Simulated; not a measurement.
# Sn on the Si site in Si: how the atoms around it move

Sn on the Si site in Si, a crystal with space group Fd3̄m: neutral, in a supercell of 54 atoms. The atoms were relaxed with r²SCAN.

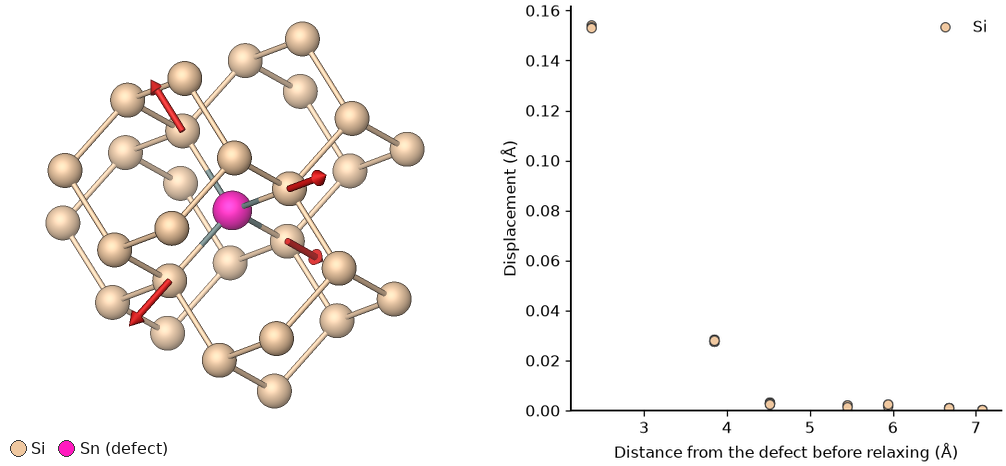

Left: the surroundings of the defect before relaxing, with arrows 10 times as long as the displacements. Right: how far each other atom moves.

The nearest neighbours of the Sn atom are four Si. Their distance from it grows from 2.36 to 2.51 Å on average. The largest displacement of another atom is 0.15 Å; beyond 5.8 Å, half the shortest distance between a defect and its periodic image, no atom moves by more than 0.01 Å.

Measured cost: 40 s on 4 threads of Arm Neoverse V2, shared host (relaxation of atoms, r2SCAN, Si53Sn, 54 atoms, k-mesh 1×1×1, cutoff 500 eV).
